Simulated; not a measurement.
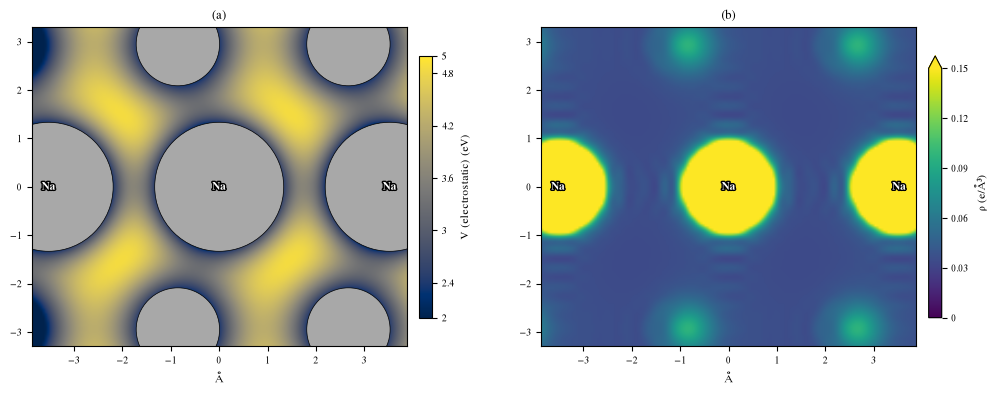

Na. (a) electrostatic potential (local pseudopotential plus Hartree) felt by an electron; (b) valence charge density (pseudo) on the (001) plane of the conventional cell. Grey discs cover the atomic cores in the potential map.

Space group P2₁/m; changed on purpose from its base cell (mode 4 frozen in at -0.467 Å, equal normal strain along x and y -0.0267).

The calculation used DFT LDA, scalar-relativistic, plane waves, PAW.

Core electrons are frozen (PAW), and the valence fields are smoothed inside the atomic spheres.

The calculation's input:

```
crystal:
  lattice:
    - [3.5242997344, 0.0, 0.0]
    - [-1.7621498672, 3.0521331006, 0.0]
    - [0.0, 0.0, 5.8981745703]
  atoms:
    - { symbol: Na, position: [0.20444557, 0.6666666667, 0.25] }
    - { symbol: Na, position: [0.79555443, 0.3333333333, 0.75] }
basis:
  ecutwfc: 520.0
kpoints:
  mp_grid: { grid: [15, 15, 8] }
hamiltonian:
  xc: lda
  pseudopotentials: { kind: paw }
scf:
  occupations: { method: gaussian, width: 0.15 }
output:
  forces: true
  stress: true
  eigenvalues: true
  write_density: true
  write_potential: true
  elf: true
  volumetric_format: npy
```

Command:

```sh
dft run input.yaml --threads 1 --pin off --max-ram 2048MiB --backend cpu --events-out ev --progress --plain --runs-dir out
```

Below, planes, directions and counts refer to the conventional cell (a = 3.52 Å, b = 5.90 Å, c = 3.52 Å, α = 90.00°, β = 120.00°, γ = 90.00°).

Interpret the plot.

The section cuts through Na sites. Na–Na (3.52 Å): ρ is about 0.04 e/Å³ halfway, with its minimum of 0.03 e/Å³ about 1.5 Å from Na. Between the atoms the lowest density in this plane is 0.03 e/Å³. Outside the cores the potential energy rises away from the atoms and is highest about 2.1 Å from the nearest atoms; its zero is arbitrary.

Timing: the LDA single point behind this (2 atoms in its input) needed 61 s of wall time on one thread of Arm Neoverse N1, with a peak memory of 0.71 GiB. The host was shared, and the program was a development build.
